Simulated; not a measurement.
**CuSe2: magnetic states**

Aim, for CuSe2: find which magnetic order is lowest, then follow the energy without spin against volume.

Computed with an electronic-structure code (DFT PBE, scalar-relativistic, plane waves, PAW, unless a step's input says otherwise).

1 further run of the same task is left out (set aside as unsound or not needed).

**1. The system as given**

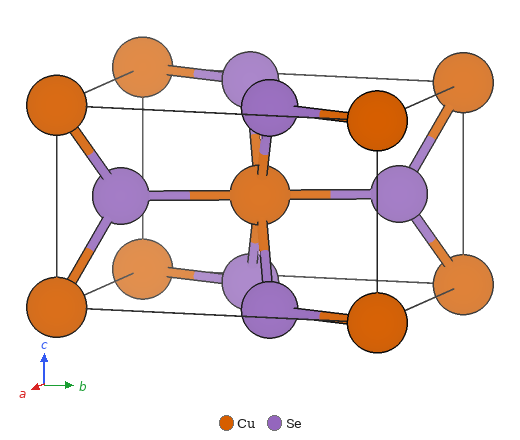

The starting structure, seen slightly off an axis (copper orange, selenium purple). Atoms on the faces are drawn again on the opposite ones.

Structure file:

```
CELL_PARAMETERS angstrom
5.02260 0.00000 0.00000
0.00000 6.19570 0.00000
0.00000 0.00000 3.74680
ATOMIC_POSITIONS crystal
Cu 0.00000 0.00000 0.00000
Cu 0.50000 0.50000 0.50000
Se 0.18350 0.38490 0.00000
Se 0.81650 0.61510 0.00000
Se 0.68350 0.11510 0.50000
Se 0.31650 0.88490 0.50000
```

The structure comes from the Crystallography Open Database; it is used as listed.

**2. The base input**

Input file input.yaml:

```yaml
crystal:
  lattice:
    - [5.0226, 0.0, 0.0]
    - [0.0, 6.1957, 0.0]
    - [0.0, 0.0, 3.7468]
  atoms:
    - { symbol: Cu, position: [0.0, 0.0, 0.0] }
    - { symbol: Cu, position: [0.5, 0.5, 0.5] }
    - { symbol: Se, position: [0.1835, 0.3849, 0.0] }
    - { symbol: Se, position: [0.8165, 0.6151, 0.0] }
    - { symbol: Se, position: [0.6835, 0.1151, 0.5] }
    - { symbol: Se, position: [0.3165, 0.8849, 0.5] }
basis:
  ecutwfc: 420
kpoints:
  mp_grid: { grid: [8, 6, 10] }
hamiltonian:
  xc: pbe
scf:
  occupations: { method: gaussian, width: 0.1 }
output:
  forces: true
  stress: true
  eigenvalues: true
  populations: true
  write_density: true
  write_potential: true
  elf: true
  volumetric_format: npy
```

It was run beforehand and gave: -5854.5257 eV/atom at zero smearing, pressure 2.44 GPa, largest force 0.370 eV/Å, no gap on the mesh, in 7 SCF cycles and 79 s.

**3. Start: large parallel starting moments**

Changes to input.yaml since step 2:

```diff
@@ -6,4 +6,4 @@
   atoms:
-    - { symbol: Cu, position: [0.0, 0.0, 0.0] }
-    - { symbol: Cu, position: [0.5, 0.5, 0.5] }
+    - { symbol: Cu, position: [0.0, 0.0, 0.0], spin: 2.5 }
+    - { symbol: Cu, position: [0.5, 0.5, 0.5], spin: 2.5 }
     - { symbol: Se, position: [0.1835, 0.3849, 0.0] }
@@ -20,2 +20,3 @@
   occupations: { method: gaussian, width: 0.1 }
+  lower_state_search: "off"
 output:
@@ -25,5 +26,3 @@
   populations: true
-  write_density: true
-  write_potential: true
-  elf: true
-  volumetric_format: npy
+magnetization:
+  spin_polarized: true
```

Launch:

```
$ dft run input.yaml --threads 1 --pin off --max-ram 2560MiB --backend cpu --events-out ev --progress --plain --runs-dir out
```

What it wrote, shortened:

```text
Warning: RAYON_NUM_THREADS=1 ignored (pool sized by the plan → 1); use --threads N
[...]
Pseudopotentials: kind: paw
Pseudopotential: Cu, paw, valence charge 19, recommended cutoff 420 eV (normal), Cu.paw
Pseudopotential: Se, paw, valence charge 16, recommended cutoff 420 eV (normal), Se.paw
Functional definition: PBE
[...]
Crystal: 6 atoms, lattice volume = 116.595 Å³
Basis set: ecut = 420 eV, 2293 PW (Γ), exchange–correlation on 72×90×54 points (8 copies of the dense FFT grid, shifted against one another)
Bands: 65, of which v1, the nominal top of the filled ones, is band 51 counted from 1 (50 counted from 0)
Symmetry: 8 space group operations
Space group: Pnnm (ITA 58), of the structure as read, at distance tolerance 4.9e-5 Å
Magnetic group: BNS 58.393 (UNI 491), of the structure as read, at distance tolerance 4.9e-5 Å
k-points: 120 of 480
[...]
Starting moments: Σ|m| = 5 μB on 2 of 6 sites
[...]
SCF iter   1: F=—  HF=-35125.226819 eV  |F-HF|=—  |Δ(HF+E_count)|=         —  Δρ=1.48e-1 (↑1.48e-1 ↓1.02e-1)  dr2=2.45e0  dr2_m=1.64e1  M=1.221 μB ∫|m|=1.371 μB  β_m=0.30  ethr=2.39e-3  ⟨swp⟩=1.4  Hψ=71025  notcnv=0
[...]
spin=Collinear: Kerker preconditioning applied to the charge; magnetization (m = ρ↑ − ρ↓) channel mixes plain (no charge-response kernel on spin).
[...]
spin-set hold released at iteration 8 (site moments contracting): the magnetisation degrees of freedom join the quasi-Newton model from the next iteration; the mixer history was flushed
[...]
WARN: the starting moments were not kept: the SCF closed with an absolute magnetisation of 1.9e-6 μB, where they sum to 5 μB in size (2 sites). That is at most 0.1 of that sum. Measured as dr2_m measures the in/out step, that magnetisation stands 3.8e-13 eV from none, at or under the [...]
SCF converged after 19 iterations
Magnetization: -0.0000 μB (51.0000 up, 51.0000 down)
Absolute magnetization: 0.0000 μB (∫|ρ↑−ρ↓|, with the PAW one-centre terms)
Spin contamination: 0.0000 ħ² per cell (⟨S²⟩ above its minimum at these occupations)
Per-site moments (μB) at R_I (Å): [(-1.41282859382338e-7, 1.0546090208221413), (-1.412828590531482e-7, 1.0546090208221413), (-1.6898081048331175e-7, 0.9613925539531822), (-1.6898081043720913e-7, 0.9613925539531822), (-1.68980810182546e-7, 0.9613925539531826), (-1.6898081058857037e-7, [...]
Free energy (F): -35127.160710 eV
[...]
E sigma→0 (E₀):  -35127.153945 eV
Entropy (-TS):   -0.013531 eV (-2.255 meV/atom)
Fermi energy:    10.877930 eV
[...]
--- Forces (eV/Å), atoms counted from 1 ---
  atom   1  Cu    -0.00000000     0.00000000     0.00000000
  atom   2  Cu     0.00000000     0.00000000     0.00000000
  atom   3  Se     0.32268032    -0.18146745     0.00000000
  atom   4  Se    -0.32268032     0.18146745    -0.00000000
  atom   5  Se     0.32268032     0.18146745     0.00000000
  atom   6  Se    -0.32268032    -0.18146745    -0.00000000
[...]
--- Stress (GPa, compression-positive) ---
        3.131201      -0.000000      -0.000000
       -0.000000       2.225293       0.000000
       -0.000000       0.000000       1.976510
  P = ⅓ Tr σ = 2.4443 GPa (24.443 kbar)
--- Band table (eV; the first three rows and the last of 240) ---
[...]
--- Löwdin populations: 6 sites ---
  site symbol       q [e]    m [muB]
     0     Cu     18.3367    -0.0000
     1     Cu     18.3367    -0.0000
     2     Se     16.2249    -0.0000
     3     Se     16.2249    -0.0000
     4     Se     16.2249    -0.0000
     5     Se     16.2249    -0.0000
  spilling = 0.004186 (of n_electrons = 102.000000)
```

It took 4.9 min on 1 thread of Arm Neoverse V1, shared host; peak memory 1.2 GiB.

Result: -5854.5257 eV/atom at zero smearing, pressure 2.44 GPa, largest force 0.370 eV/Å and no gap on the mesh. The moments have vanished. The log warns that the starting moments were lost.

**4. Start: antiferromagnetic in the cell, signs +-**

Changes to input.yaml since step 3:

```diff
@@ -6,4 +6,4 @@
   atoms:
-    - { symbol: Cu, position: [0.0, 0.0, 0.0], spin: 2.5 }
-    - { symbol: Cu, position: [0.5, 0.5, 0.5], spin: 2.5 }
+    - { symbol: Cu, position: [0.0, 0.0, 0.0], spin: 1.0 }
+    - { symbol: Cu, position: [0.5, 0.5, 0.5], spin: -1.0 }
     - { symbol: Se, position: [0.1835, 0.3849, 0.0] }
```

Launch:

```
$ dft run input.yaml --threads 1 --pin off --max-ram 2560MiB --backend cpu --events-out ev --progress --plain --runs-dir out
```

What it wrote, shortened:

```text
Warning: RAYON_NUM_THREADS=1 ignored (pool sized by the plan → 1); use --threads N
[...]
Pseudopotentials: kind: paw
Pseudopotential: Cu, paw, valence charge 19, recommended cutoff 420 eV (normal), Cu.paw
Pseudopotential: Se, paw, valence charge 16, recommended cutoff 420 eV (normal), Se.paw
Functional definition: PBE
[...]
Crystal: 6 atoms, lattice volume = 116.595 Å³
Basis set: ecut = 420 eV, 2293 PW (Γ), exchange–correlation on 72×90×54 points (8 copies of the dense FFT grid, shifted against one another)
Bands: 63, of which v1, the nominal top of the filled ones, is band 51 counted from 1 (50 counted from 0)
Symmetry: 4 space group operations
Space group: P2/m (ITA 10), of the structure as read, at distance tolerance 4.9e-5 Å
Magnetic group: BNS 58.397 (UNI 495), of the structure as read, at distance tolerance 4.9e-5 Å
k-points: 156 of 480
[...]
Starting moments: Σ|m| = 2 μB on 2 of 6 sites
[...]
WARN: the starting moments were not kept: the SCF closed with an absolute magnetisation of 5.2e-6 μB, where they sum to 2 μB in size (2 sites). That is at most 0.1 of that sum. Measured as dr2_m measures the in/out step, that magnetisation stands 2.2e-12 eV from none, at or under the [...]
Free energy (F): -35127.160710 eV
[...]
E sigma→0 (E₀):  -35127.153945 eV
Entropy (-TS):   -0.013531 eV (-2.255 meV/atom)
Fermi energy:    10.877929 eV
[...]
--- Forces (eV/Å), atoms counted from 1 ---
  atom   1  Cu     0.00000000     0.00000000     0.00000000
  atom   2  Cu     0.00000000     0.00000000     0.00000000
  atom   3  Se     0.32267989    -0.18146683     0.00000000
  atom   4  Se    -0.32267989     0.18146683     0.00000000
  atom   5  Se     0.32267894     0.18146759     0.00000000
  atom   6  Se    -0.32267894    -0.18146759    -0.00000000
[...]
--- Stress (GPa, compression-positive) ---
        3.131195      -0.000000      -0.000000
       -0.000000       2.225287       0.000000
       -0.000000       0.000000       1.976506
  P = ⅓ Tr σ = 2.4443 GPa (24.443 kbar)
--- Band table (eV; the first three rows and the last of 312) ---
[...]
--- Löwdin populations: 6 sites ---
  site symbol       q [e]    m [muB]
     0     Cu     18.3367    -0.0000
     1     Cu     18.3367     0.0000
     2     Se     16.2249     0.0000
     3     Se     16.2249     0.0000
     4     Se     16.2249    -0.0000
     5     Se     16.2249    -0.0000
  spilling = 0.004186 (of n_electrons = 102.000000)
```

Wall time 5.5 min (1 thread of Arm Neoverse V1, shared host); peak memory 1.4 GiB.

Read-out: -5854.5257 eV/atom at zero smearing, pressure 2.44 GPa, largest force 0.370 eV/Å and no gap on the mesh. The moments have vanished. The log warns that the starting moments were lost.

**5. The magnetic starts in order of energy**

All runs keep the base geometry. Signs run over the atoms with starting moments. Energies are extrapolated to zero smearing. The moments by site are integrated in spheres around the atoms, sized by the neighbour distance.

```
                                  start                    ends  energy above the lowest (meV/atom)  site moments (μB)  gap on the mesh (eV)  pressure (GPa)  CPU time
                                no spin  non-magnetic (imposed)                                0.00               none                 metal             2.4      79 s
        large parallel starting moments            non-magnetic                                0.00     none over 0.05                 metal             2.4   4.9 min
antiferromagnetic in the cell, signs +-            non-magnetic                                0.00     none over 0.05                 metal             2.4   5.5 min
```

(Part 1 of 2 ends here.)
